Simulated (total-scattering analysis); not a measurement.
# The spinel solid solution Zn(Al₀.₇₆,Cr₀.₂₄)₂O₄ on heating

448 atoms of the spinel solid solution Zn(Al₀.₇₆,Cr₀.₂₄)₂O₄ were heated step by step at zero pressure. The method: classical molecular dynamics, Morse and Coulomb pair potential with partial charges (Pedone, Malavasi, Menziani, Cormack and Segre, J. Phys. Chem. B 110, 11780 (2006)). Each point is an average over 5.2 ps; the energy holds the mean potential energy and 3/2 kT of motion. The runs at 2120 and 2920 K are left out, neither a sound crystal nor a full liquid.

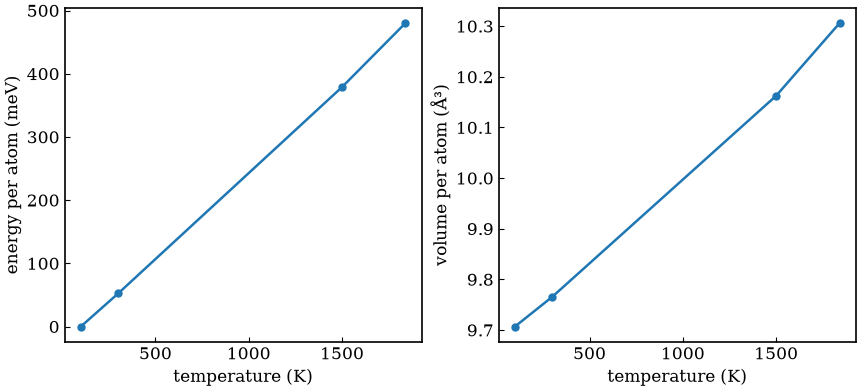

In the crystal the energy rises in a nearly straight line. Up to 1500 K its slope is 3.15 k per atom (k is Boltzmann's constant). Classical mechanics gives 3 k for atoms on harmonic springs, half in motion and half in the springs: the rule of Dulong and Petit. The small difference comes from forces that aren't quite harmonic. Quantum effects, which this run leaves out, would lower it at low temperature. The volume per atom grows with it. A straight line up to 1500 K means a linear expansion coefficient of 11 × 10⁻⁶ per K (a third of the relative slope of the volume). That is this potential's value, not a measured one. None of the runs shown melted in its few picoseconds. A small perfect crystal without a surface can be heated well beyond its melting point before it melts.

| T (K) | state | energy from the first point (meV/atom) | volume (Å³/atom) |
| --- | --- | --- | --- |
| 100 | crystal | 0.0 | 9.707 |
| 300 | crystal | 52.4 | 9.766 |
| 1500 | crystal | 378.9 | 10.163 |
| 1840 | crystal | 480.1 | 10.306 |

Values given without a source come from calculations.

Measured cost: 86 s on 1 thread of AMD EPYC 9R45 (Zen 5), shared host (LAMMPS, dynamics of 58013 steps in all, Al97Zn64Cr31O256, 448 atoms).
